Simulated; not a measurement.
# Al2Ru: other elements on the same sites, part 2 of 4

The structure type of Al2Ru is kept and its elements are changed: Ru → Si; Al → Si, Ru → Mo. Wanted are volume, gap and formation energy of each.

DFT PBEsol, scalar-relativistic, plane waves, PAW. The steps go on from the part before.

## Step 5: Full relaxation (Al2Si)

input.yaml reads:

```yaml
crystal:
  lattice:
    - [-1.7029668279, 1.7029668279, 4.0633343807]
    - [1.7029668279, -1.7029668279, 4.0633343807]
    - [1.7029668279, 1.7029668279, -4.0633343807]
  atoms:
    - { symbol: Al, position: [0.6630634673, 0.6630634673, 0.0] }
    - { symbol: Al, position: [0.3369365327, 0.3369365327, 0.0] }
    - { symbol: Si, position: [0.0, 0.0, 0.0] }
basis:
  ecutwfc: 420
kpoints:
  mp_grid: { grid: [18, 18, 18] }
hamiltonian:
  xc: pbesol
scf:
  occupations: { method: gaussian, width: 0.1 }
output:
  forces: true
  stress: true
  eigenvalues: true
  write_density: true
  write_potential: true
  elf: true
  volumetric_format: npy
relax:
  adjacent_minimum: "off"
  f_tol: 0.01
  max_steps: 60
  cell: { stress_tol: 0.1 }
```

Command:

```bash
$ dft run input.yaml --threads 1 --pin off --max-ram 2560MiB --backend cpu --events-out ev --progress --plain --runs-dir out
```

Standard output (excerpt; [...] marks lines left out):

```text
Warning: RAYON_NUM_THREADS=1 ignored (pool sized by the plan → 1); use --threads N
[...]
Pseudopotentials: kind: paw
Pseudopotential: Al, paw, valence charge 3, recommended cutoff 420 eV (normal), Al.paw
Pseudopotential: Si, paw, valence charge 4, recommended cutoff 420 eV (normal), Si.paw
Functional definition: PBEsol
[...]
Crystal: 3 atoms, lattice volume = 47.136 Å³
[...]
  cell:  # Å, volume = 47.0471 Å³
    - [-1.7008571410119029, 1.7008571410119029, 4.065721382978099]
    - [1.7008571410119029, -1.7008571410119029, 4.065721382978099]
    - [1.7008571410119029, 1.7008571410119029, -4.065721382978099]
  atoms:
    - { symbol: Al, position: [0.6630207352754561, 0.6630207352754561, -6.950342028618108e-34] }
    - { symbol: Al, position: [0.3369792647245439, 0.3369792647245439, -3.416037583309369e-34] }
    - { symbol: Si, position: [2.3112612005337768e-35, 7.296959918366907e-37, 1.7670723168553482e-35] }
```

Run time: 40 s. Hardware: 1 thread of Arm Neoverse V2, shared host; peak memory 0.53 GiB.

Relaxation path:

```csv
step,energy from step 1 (eV/cell),largest force component (eV/Å),pressure (GPa),volume (Å³)
1,0.0000,0.0043,-0.13,47.14
2,-0.0001,0.0043,0.02,47.05
3,-0.0001,0.0043,0.02,47.05
```

Step 1 is the start. Step 3 repeats the geometry before it on a plane-wave basis chosen anew for that cell, so its energy need not be comparable with the rows above.

Lengths and angles in the start's conventional setting:

|  | before | after | change |
| --- | --- | --- | --- |
| a (Å) | 3.406 | 3.402 | -0.1 % |
| b (Å) | 3.406 | 3.402 | -0.1 % |
| c (Å) | 8.127 | 8.131 | +0.1 % |
| volume (Å³/atom) | 15.71 | 15.68 | -0.2 % |
| shortest distance (Å) | 2.650 | 2.651 | 0.0 % |
| space group (0.01 Å) | I4/mmm | I4/mmm | same |

Forces and stress were held to the start's 16 operations: a distortion of lower symmetry was not tested.

The maps below are laid out on this run's own conventional cell (a, b, c = 3.402, 3.402, 8.131 Å).

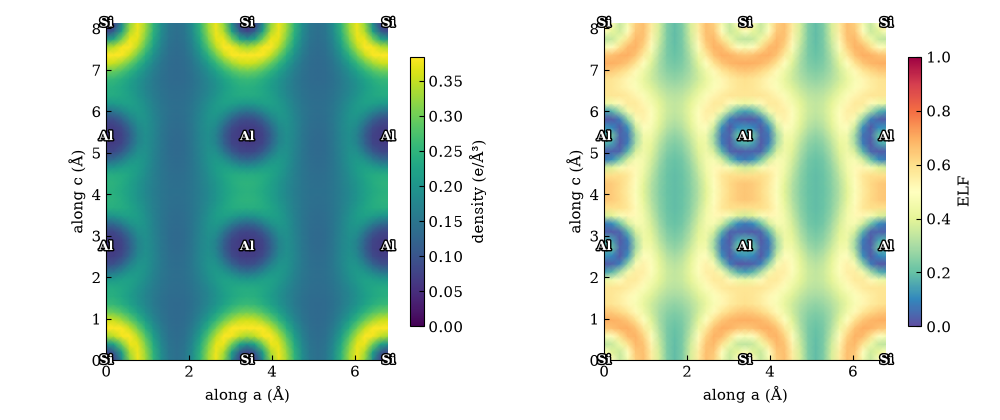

Density (left) and ELF (right) in a lattice plane of the grid's cell (edges 3.40 and 8.13 Å, at 0.000 of the third edge), which holds Al and Si. Only atoms in the plane are labelled. Both are smooth fields of the valence electrons: close to the nuclei they are not physical.

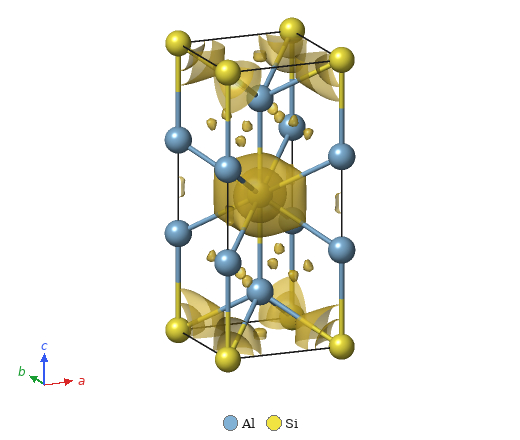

Surface of ELF = 0.64, drawn in one cell.

Maxima of ELF outside the ion cores: 0.77 beside Si, off the lines to its neighbours, 0.9 Å from Si; 0.70 in the shell around Si, 1.0 Å from Si; 0.65 on the Al–Al line, 1.1 Å from Al.

## Step 6: Swap Al → Si, Ru → Mo

The start of Si2Mo: fractional positions of relaxed Al2Ru, cell scaled by 0.979, a guess from tabulated radii.

## Step 7: Probe: one point at the start (Si2Mo)

input.yaml reads:

```yaml
crystal:
  lattice:
    - [-1.5282344824, 1.5282344824, 4.12399961]
    - [1.5282344824, -1.5282344824, 4.12399961]
    - [1.5282344824, 1.5282344824, -4.12399961]
  atoms:
    - { symbol: Si, position: [0.6590760825, 0.6590760825, 0.0] }
    - { symbol: Si, position: [0.3409239175, 0.3409239175, 0.0] }
    - { symbol: Mo, position: [0.0, 0.0, 0.0] }
basis:
  ecutwfc: 420
kpoints:
  mp_grid: { grid: [8, 8, 8] }
hamiltonian:
  xc: pbesol
scf:
  occupations: { method: gaussian, width: 0.1 }
output:
  forces: true
  stress: true
  eigenvalues: true
```

Command:

```bash
$ dft run input.yaml --threads 1 --pin off --max-ram 2560MiB --backend cpu --events-out ev --progress --plain --runs-dir out
```

Standard output (excerpt; [...] marks lines left out):

```text
[...]
SCF converged after 6 iterations
Free energy (F): -6141.929804 eV
[...]
E sigma→0 (E₀):  -6141.928695 eV
Entropy (-TS):   -0.002218 eV (-0.739 meV/atom)
Fermi energy:    16.862897 eV
[...]
--- Forces (eV/Å), atoms counted from 1 ---
  atom   1  Si    -0.00000000    -0.00000000     0.68409092
  atom   2  Si     0.00000000     0.00000000    -0.68409092
  atom   3  Mo    -0.00000000     0.00000000     0.00000000
[...]
--- Stress (GPa, compression-positive) ---
       20.719512       0.000000       0.000000
        0.000000      20.719512       0.000000
        0.000000       0.000000     -12.740407
  P = ⅓ Tr σ = 9.5662 GPa (95.662 kbar)
--- Band table (eV; the first three rows and the last of 59) ---
  k-point 0: bands = ["-43.7590", "-18.0273", "-17.8116", "-17.8116", "2.9925", "9.7127", "12.1649", "13.1839", "14.5700", "14.5700", "17.5617", "20.0934", "20.3416", "20.8143", "20.8143"]
[...]
```

It took 1.8 s on 1 thread of Arm Neoverse V2, shared host; peak memory 0.31 GiB.

The probe gives pressure 9.6 GPa, largest force 0.68 eV/Å, gap on this mesh none (metal). Stress or forces are large, so a loose relaxation on a coarse mesh comes first.

(Part 2 of 4 ends here.)
